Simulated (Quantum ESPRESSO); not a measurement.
# NaI: electronic free energy of the static lattice less the lowest against volume, fitted and tested on a withheld row

System: NaI, 1 Na and 1 I in the cell, space group Fm-3m. From the study “NaI (Fm-3m): a volume series of phonon spectra”.

Method: DFT LDA, scalar-relativistic, plane waves, GBRV ultrasoft pseudopotentials (Quantum ESPRESSO 7.5). Settings shared by all rows: cutoff 45 Ry, 6×6×6 k-mesh, fixed occupations, SCF threshold 1.00e-12 Ry. The supercell is 7.4 Å across at its narrowest and was not tested against a larger one: only its own wavevectors are exact, and acoustic branches between them, with the entropy at low temperature, can be off.

Each row is one run; the cell is scaled evenly and the fractional positions agree within 0.0002.

Computed values, one withheld (times on 8 MPI ranks of Arm Neoverse N1, shared host):

```csv
volume (Å³/atom),electronic free energy of the static lattice less the lowest (meV/atom),time
29.786,2.110,4.2 s
30.247,0.595,4.1 s
30.707,0.000,4.1 s
31.168,0.297,4.2 s
31.628,1.509,4.6 s
32.243,?,4.4 s
```

Choose a law, fit it, and give the withheld electronic free energy of the static lattice less the lowest (volume = 32.243 Å³/atom).

**Law.** Energy against volume follows the Birch–Murnaghan form, which is a polynomial in the Eulerian strain: second order (which fixes B′ at 4), a parabola in t = (V/31.168)^(−2/3) − 1. In symbols, E = c0 + c1 t + c2 t², with electronic free energy of the static lattice less the lowest in meV/atom.

**Fit.** Least squares on 5 rows gives c0 = 0.32674, c1 = -77.1703 and c2 = 4419.28.

```csv
volume (Å³/atom),t,computed,fit,computed − fit
29.786,0.030697,2.110,2.1222,-0.0122
30.247,0.020198,0.595,0.5709,0.0241
30.707,0.0099837,0.000,-0.0032,0.0032
31.168,0,0.297,0.3267,-0.0297
31.628,-0.0097197,1.509,1.4943,0.0147
```

The slope vanishes at t = 0.008731, so the minimum lies at V = 31.168 × (1 + t)^(−3/2) = 30.76 Å³/atom. There B = V d²E/dV² = (4/9)(1 + t)² (d²E/dt²) / V = 20.8 GPa.

**Prediction.** At volume = 32.243 Å³/atom, t = -0.022352, so the law predicts 4.2597 meV/atom. The computed value is 4.233 meV/atom, 0.0267 below the prediction. The row lies beyond the fitted rows, so this is an extrapolation. The miss is 1.4 times the rms residual of the fit, 0.0192.

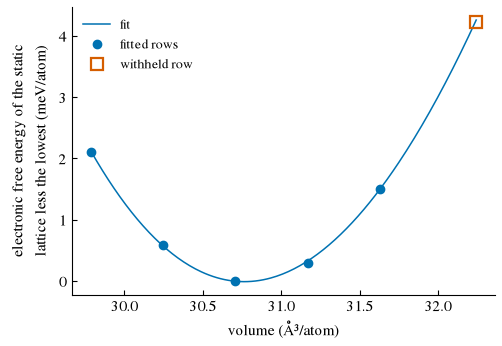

The rows, the fitted law and the withheld row.

[Logs are printed without paths, hosts, clocks, repeated set-up lines and the standing remarks that a program may print on its own settings, such as how far it seeks lower states.]

[Hosts, paths, dates, database ids (printed as entryN), source tags and the programs' standing remarks are cut or masked in the printed files.]

[A step with changed settings may run another functional than the one named; its input shows which.]
